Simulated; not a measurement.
**HgTe: phonon calculation (part 1 of 2)**

- system: HgTe (F-43m, 2 atoms in the cell)
- method: DFT, LDA, PAW with the program's default frozen-core files, scalar-relativistic; harmonic phonons by finite displacements, no spin polarisation

The structure derives from an entry of the Crystallography Open Database. Its volume is 1.02 times that of the source entry. It belongs to a series of runs on one base structure; here: volume scaled by 1.020, PAW files. Figures and captions count atoms from 1; the log counts them from 0 in places.

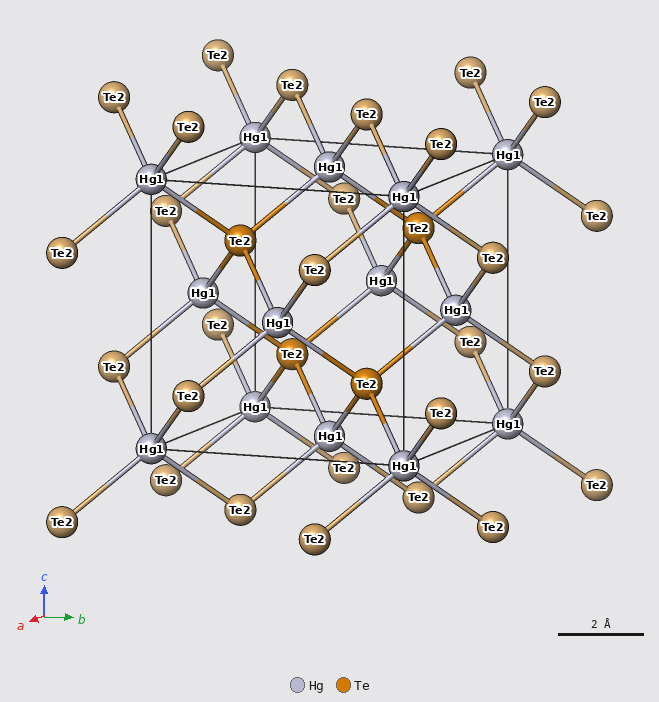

The structure (ball-and-stick view of the cell 4 times as large as that of the calculation, set on its symmetry axes, seen slightly off an axis; neighbours outside the cell are drawn fainter; atoms are numbered from 1 in the order of the input). Near neighbours in the crystal (not all of them lie inside the picture): Hg has 4 Te at 2.80 Å; Te has 4 Hg at 2.80 Å.

**Input file**
```yaml
crystal:
  lattice:
    - [0.0, 3.23882389101, 3.23882389101]
    - [3.23882389101, 0.0, 3.23882389101]
    - [3.23882389101, 3.23882389101, 0.0]
  atoms:
    - { symbol: Hg, position: [0.0, 0.0, 0.0] }
    - { symbol: Te, position: [0.75, 0.75, 0.75] }
kpoints:
  mp_grid: { grid: [10, 10, 10] }
scf:
  occupations: { method: fermi_dirac, width: 0.1 }
hamiltonian:
  xc: lda
  pseudopotentials: { kind: paw }
phonons:
  qmesh: [2, 2, 2]
  qpath:
    path:
      - [0.0, 0.0, 0.0]
      - [-0.5, -0.5, 0.0]
      - [-0.375, -0.375, 0.25]
      - [-0.375, 0.0, 0.375]
      - [0.0, 0.0, 0.0]
      - [0.0, 0.0, 0.5]
      - [-0.5, -0.25, 0.25]
      - [-0.5, -0.5, 0.0]
    npoints: 6
  temperatures: { t_min: 0, t_max: 1000, t_step: 100 }
```

Hardware: 2 threads of Arm Neoverse V2, 24 GiB of memory available, shared host.

Launched with:
```bash
dft run input.yaml --threads 2 --pin off --max-ram 5120MiB --backend cpu --events-out ev --progress --plain --runs-dir out
```

**Output**
```
Warning: phonons: the dynamical matrix that this run interpolates holds no multipole term above the dipole-dipole one, and a site of this crystal is no centre of inversion, so its interpolated transverse optical and acoustic branches and sound speeds can stay off near Gamma, and the density of states and the thermodynamics with them. What a run solves at a wave vector of phonons.qpoints, Gamma apart, where the deck admits one, is free of this, and under fd what a larger phonons.supercell samples
Engine: dft, aarch64-unknown-linux-gnu
Pseudopotentials: kind: paw
Pseudopotential: Hg, paw, valence charge 20, recommended cutoff 420 eV (normal), Hg.paw
Pseudopotential: Te, paw, valence charge 16, recommended cutoff 420 eV (normal), Te.paw
Functional definition: SPW92
  exchange = slater_x
  correlation = pw_c
Crystal: 4 atoms, lattice volume = 135.901 Å³
Basis set: ecut = 420 eV, 2701 PW (Γ), FFT grids on a1, a2, −a1+a2+a3
Bands: 42, of which v1, the nominal top of the filled ones, is band 36 counted from 1 (35 counted from 0)
Symmetry: 16 space group operations
k-points: 63 of 500 (time reversal used)
Non-local potential: Hg, projectors of the file, l = 0: 3, l = 1: 2, l = 2: 2, l = 3: 1
Non-local potential: Te, projectors of the file, l = 0: 2, l = 1: 2, l = 2: 2, l = 3: 2
PAW form: soft (Blöchl's): semilocal exchange-correlation on the pseudo side does not see the compensation charge
PAW frozen core: Hg, regenerated for the run's functional, and the local potential with it (the file was generated under x = pbe(κ = 0.804, μ = 0.2195149727645171), c = pbe(β = 0.06672455060314922))
PAW frozen core: Te, regenerated for the run's functional, and the local potential with it (the file was generated under x = pbe(κ = 0.804, μ = 0.2195149727645171), c = pbe(β = 0.06672455060314922))
PAW one-centre angular grid: Hg, 590 points (default); XC on 64 Gauss nodes
PAW one-centre angular grid: Te, 590 points (default); XC on 64 Gauss nodes
Initial density: handed on by an earlier stage of this run
Initial wavefunctions: those handed on with the density
Functional: x = slater, c = lda
SCF iter   1: F=—  HF=-40699.770459 eV  |F-HF|=—  |Δ(HF+E_count)|=         —  Δρ=1.07e-7  dr2=8.10e-12  ethr=1.00e-12  ⟨swp⟩=5.5  Hψ=8478  notcnv=0
preconditioner: auto → Resta (q_TF=auto, 2.454 Å⁻¹)  ε∞=4.8  [insulator: Δε(μ)=0.450 eV  Ē_g=9.783 eV  σ=0.100 eV  W_gap=0.80  n_scr=36 (ndim 8)  ℏωp=19.1 eV  f_vac=0.177  D(μ)=0.10/eV (n_scr^D=0)  ε∞_Penn≈4.8]
SCF iter   2: F=-40699.770459 eV  HF=-40699.770459 eV  |F-HF|=2.18e-11  |Δ(HF+E_count)|=  7.28e-12  Δρ=3.39e-8  dr2=5.87e-13  ethr=1.00e-12  ⟨swp⟩=4.0  Hψ=7912  notcnv=0
SCF 1 converged in 2 iterations: F = -40699.770459 eV  dr2 = 5.87e-13
  greatest PAW one-centre occupation: 1.000 electrons in one spin orbital (limit 2), on the Hg atom at site 2 (counted from 0), in its partial waves of l = 0
Crystal: 2 atoms, lattice volume = 67.950 Å³
Basis set: ecut = 420 eV, 1363 PW (Γ), exchange–correlation on 64×64×64 points (8 copies of the dense FFT grid, shifted against one another)
Bands: 22, of which v1, the nominal top of the filled ones, is band 18 counted from 1 (17 counted from 0)
Symmetry: 24 space group operations
k-points: 47 of 1000 (time reversal used)
Initial density: read from a saved state, or passed on in memory by an earlier SCF of this step, an earlier step, the calling program or the single point that the run made first
Initial wavefunctions: pseudopotential atomic-orbital guess
iter 1 solved again at ethr=1.13e-7 eV; its pass at ethr=3.10e-3 eV (dr2=4.09e-5 eV) is discarded
SCF iter   1: F=—  HF=-20349.885230 eV  |F-HF|=—  |Δ(HF+E_count)|=         —  Δρ=6.50e-7  dr2=2.63e-10  ethr=1.13e-7  ⟨swp⟩=3.9  Hψ=7594  notcnv=0
eigensolver tolerance schedule: the retry pair's looser diagonalisation over-reported the residual by 155226.61 of it (diagonalisation noise at an unbounded share of the residual, at the tolerance the schedule requests for it); recorded, not acted on — ethr = c·dr2/N_el stays at c = 1.0e-1
preconditioner: auto → none  [insulator: Δε(μ)=0.450 eV  Ē_g=10.483 eV  σ=0.100 eV  W_gap=0.80  n_scr=14 (ndim 8)  ℏωp=19.1 eV  f_vac=0.178  D(μ)=0.05/eV (n_scr^D=0)  ε∞_Penn≈4.3]
SCF iter   2: F=-20349.885230 eV  HF=-20349.885230 eV  |F-HF|=2.66e-10  |Δ(HF+E_count)|=   1.61e-7  Δρ=5.77e-7  dr2=3.11e-10  ethr=1.00e-12  ⟨swp⟩=7.5  Hψ=4612  notcnv=0
SCF 2 converged in 2 iterations: F = -20349.885230 eV  dr2 = 3.11e-10
  greatest PAW one-centre occupation: 1.000 electrons in one spin orbital (limit 2), on the Hg atom at site 0 (counted from 0), in its partial waves of l = 0
Symmetry: 4 space group operations
k-points: 108 of 500 (time reversal used)
iter 1 solved again at ethr=2.20e-7 eV; its pass at ethr=3.10e-3 eV (dr2=1.58e-4 eV) is discarded
SCF iter   1: F=—  HF=-40699.770458 eV  |F-HF|=—  |Δ(HF+E_count)|=         —  Δρ=7.00e-5  dr2=8.43e-6  ethr=2.20e-7  ⟨swp⟩=3.0  Hψ=20040  notcnv=0
preconditioner: auto → Resta (q_TF=auto, 2.454 Å⁻¹)  ε∞=4.8  [insulator: Δε(μ)=0.449 eV  Ē_g=9.783 eV  σ=0.100 eV  W_gap=0.80  n_scr=36 (ndim 8)  ℏωp=19.1 eV  f_vac=0.177  D(μ)=0.10/eV (n_scr^D=0)  ε∞_Penn≈4.8]
SCF iter   2: F=—  HF=-40699.770454 eV  |F-HF|=—  |Δ(HF+E_count)|=   4.12e-6  Δρ=3.63e-5  dr2=1.82e-6  ethr=1.17e-8  ⟨swp⟩=2.0  Hψ=5973  notcnv=0
SCF iter   3: F=—  HF=-40699.770444 eV  |F-HF|=—  |Δ(HF+E_count)|=   9.95e-6  Δρ=7.15e-6  dr2=7.77e-8  ethr=2.53e-9  ⟨swp⟩=2.0  Hψ=6364  notcnv=0
SCF iter   4: F=—  HF=-40699.770444 eV  |F-HF|=—  |Δ(HF+E_count)|=   2.06e-8  Δρ=2.12e-6  dr2=1.25e-8  ethr=1.08e-10  ⟨swp⟩=2.8  Hψ=7976  notcnv=0
SCF iter   5: F=—  HF=-40699.770444 eV  |F-HF|=—  |Δ(HF+E_count)|=   1.33e-9  Δρ=7.50e-7  dr2=9.56e-10  ethr=1.74e-11  ⟨swp⟩=2.0  Hψ=6136  notcnv=0
SCF iter   6: F=—  HF=-40699.770444 eV  |F-HF|=—  |Δ(HF+E_count)|=  1.89e-10  Δρ=1.94e-7  dr2=7.82e-11  ethr=1.33e-12  ⟨swp⟩=2.0  Hψ=6377  notcnv=0
SCF iter   7: F=—  HF=-40699.770444 eV  |F-HF|=—  |Δ(HF+E_count)|=  7.28e-12  Δρ=6.64e-8  dr2=9.71e-12  ethr=1.00e-12  ⟨swp⟩=1.0  Hψ=4536  notcnv=0
SCF iter   8: F=-40699.770444 eV  HF=-40699.770444 eV  |F-HF|=7.28e-12  |Δ(HF+E_count)|=  2.18e-11  Δρ=2.33e-8  dr2=1.30e-12  ethr=1.00e-12  ⟨swp⟩=6.0  Hψ=18979  notcnv=0
SCF 3 converged in 8 iterations: F = -40699.770444 eV  dr2 = 1.30e-12
Symmetry: 2 space group operations
k-points: 141 of 500 (time reversal used)
iter 1 solved again at ethr=1.72e-7 eV; its pass at ethr=3.10e-3 eV (dr2=1.24e-4 eV) is discarded
SCF iter   1: F=—  HF=-40699.770455 eV  |F-HF|=—  |Δ(HF+E_count)|=         —  Δρ=6.54e-5  dr2=1.94e-6  ethr=1.72e-7  ⟨swp⟩=3.0  Hψ=26342  notcnv=0
SCF iter   2: F=—  HF=-40699.770449 eV  |F-HF|=—  |Δ(HF+E_count)|=   6.12e-6  Δρ=3.43e-5  dr2=6.19e-7  ethr=2.70e-9  ⟨swp⟩=2.0  Hψ=8324  notcnv=0
SCF iter   3: F=—  HF=-40699.770449 eV  |F-HF|=—  |Δ(HF+E_count)|=   1.57e-7  Δρ=3.90e-6  dr2=2.15e-8  ethr=8.60e-10  ⟨swp⟩=2.0  Hψ=8454  notcnv=0
SCF iter   4: F=—  HF=-40699.770449 eV  |F-HF|=—  |Δ(HF+E_count)|=   5.52e-9  Δρ=9.71e-7  dr2=2.32e-9  ethr=2.98e-11  ⟨swp⟩=2.0  Hψ=10504  notcnv=0
SCF iter   5: F=—  HF=-40699.770449 eV  |F-HF|=—  |Δ(HF+E_count)|=  1.75e-10  Δρ=5.57e-7  dr2=7.39e-10  ethr=3.22e-12  ⟨swp⟩=1.1  Hψ=6298  notcnv=0
SCF iter   6: F=—  HF=-40699.770449 eV  |F-HF|=—  |Δ(HF+E_count)|=  5.82e-11  Δρ=3.02e-7  dr2=1.80e-10  ethr=1.03e-12  ⟨swp⟩=2.9  Hψ=9799  notcnv=0
SCF iter   7: F=—  HF=-40699.770449 eV  |F-HF|=—  |Δ(HF+E_count)|=  5.82e-11  Δρ=1.02e-7  dr2=1.82e-11  ethr=1.00e-12  ⟨swp⟩=1.0  Hψ=5922  notcnv=0
SCF iter   8: F=-40699.770449 eV  HF=-40699.770449 eV  |F-HF|=0.00e0  |Δ(HF+E_count)|=    0.00e0  Δρ=1.44e-8  dr2=3.99e-13  ethr=1.00e-12  ⟨swp⟩=6.0  Hψ=25083  notcnv=0
SCF 4 converged in 8 iterations: F = -40699.770449 eV  dr2 = 3.99e-13
k-points: 156 of 500 (time reversal used)
iter 1 solved again at ethr=1.10e-8 eV; its pass at ethr=3.10e-3 eV (dr2=7.95e-6 eV) is discarded
SCF iter   1: F=—  HF=-40699.770446 eV  |F-HF|=—  |Δ(HF+E_count)|=         —  Δρ=5.55e-5  dr2=3.39e-6  ethr=1.10e-8  ⟨swp⟩=3.3  Hψ=31239  notcnv=0
SCF iter   2: F=—  HF=-40699.770443 eV  |F-HF|=—  |Δ(HF+E_count)|=   3.61e-6  Δρ=2.83e-5  dr2=8.52e-7  ethr=4.71e-9  ⟨swp⟩=2.1  Hψ=10913  notcnv=0
SCF iter   3: F=—  HF=-40699.770443 eV  |F-HF|=—  |Δ(HF+E_count)|=   2.09e-7  Δρ=4.84e-6  dr2=3.60e-8  ethr=1.18e-9  ⟨swp⟩=2.1  Hψ=10257  notcnv=0
SCF iter   4: F=—  HF=-40699.770443 eV  |F-HF|=—  |Δ(HF+E_count)|=   3.03e-9  Δρ=1.26e-6  dr2=3.04e-9  ethr=5.00e-11  ⟨swp⟩=2.6  Hψ=10980  notcnv=0
SCF iter   5: F=—  HF=-40699.770443 eV  |F-HF|=—  |Δ(HF+E_count)|=  2.11e-10  Δρ=4.35e-7  dr2=3.62e-10  ethr=4.22e-12  ⟨swp⟩=2.0  Hψ=8801  notcnv=0
SCF iter   6: F=—  HF=-40699.770443 eV  |F-HF|=—  |Δ(HF+E_count)|=  8.00e-11  Δρ=1.29e-7  dr2=2.39e-11  ethr=1.00e-12  ⟨swp⟩=2.3  Hψ=10971  notcnv=0
SCF iter   7: F=-40699.770443 eV  HF=-40699.770443 eV  |F-HF|=1.46e-11  |Δ(HF+E_count)|=    0.00e0  Δρ=2.96e-8  dr2=1.37e-12  ethr=1.00e-12  ⟨swp⟩=6.0  Hψ=28133  notcnv=0
SCF 5 converged in 7 iterations: F = -40699.770443 eV  dr2 = 1.37e-12
iter 1 solved again at ethr=1.04e-12 eV; its pass at ethr=3.10e-3 eV (dr2=7.48e-10 eV) is discarded
SCF iter   1: F=—  HF=-40699.770443 eV  |F-HF|=—  |Δ(HF+E_count)|=         —  Δρ=4.68e-7  dr2=2.33e-10  ethr=1.04e-12  ⟨swp⟩=3.0  Hψ=32146  notcnv=0
SCF iter   2: F=—  HF=-40699.770443 eV  |F-HF|=—  |Δ(HF+E_count)|=  4.37e-11  Δρ=2.39e-7  dr2=4.96e-11  ethr=1.00e-12  ⟨swp⟩=1.0  Hψ=6552  notcnv=0
SCF iter   3: F=-40699.770443 eV  HF=-40699.770443 eV  |F-HF|=0.00e0  |Δ(HF+E_count)|=  1.46e-11  Δρ=4.72e-8  dr2=2.69e-12  ethr=1.00e-12  ⟨swp⟩=5.0  Hψ=29539  notcnv=0
SCF 6 converged in 3 iterations: F = -40699.770443 eV  dr2 = 2.69e-12
Basis set: ecut = 420 eV, 2713 PW (Γ), FFT grids on a1, a2, −a2+a3
Symmetry: 12 space group operations
k-points: 58 of 500 (time reversal used)
SCF iter   1: F=—  HF=-40699.770459 eV  |F-HF|=—  |Δ(HF+E_count)|=         —  Δρ=1.17e-7  dr2=1.34e-11  ethr=1.00e-12  ⟨swp⟩=5.6  Hψ=7873  notcnv=0
preconditioner: auto → Resta (q_TF=auto, 2.454 Å⁻¹)  ε∞=4.8  [insulator: Δε(μ)=0.450 eV  Ē_g=9.784 eV  σ=0.100 eV  W_gap=0.80  n_scr=28 (ndim 8)  ℏωp=19.1 eV  f_vac=0.176  D(μ)=0.10/eV (n_scr^D=0)  ε∞_Penn≈4.8]
SCF iter   2: F=-40699.770459 eV  HF=-40699.770459 eV  |F-HF|=1.46e-11  |Δ(HF+E_count)|=  2.18e-11  Δρ=3.72e-8  dr2=1.37e-12  ethr=1.00e-12  ⟨swp⟩=4.0  Hψ=7806  notcnv=0
SCF 7 converged in 2 iterations: F = -40699.770459 eV  dr2 = 1.37e-12
iter 1 solved again at ethr=1.89e-7 eV; its pass at ethr=3.10e-3 eV (dr2=1.36e-4 eV) is discarded
```

The LDA phonon run behind this needed 3.8 min of wall time on 2 threads of Arm Neoverse V2. The machine was shared, so the time is rough. The program was a development build.
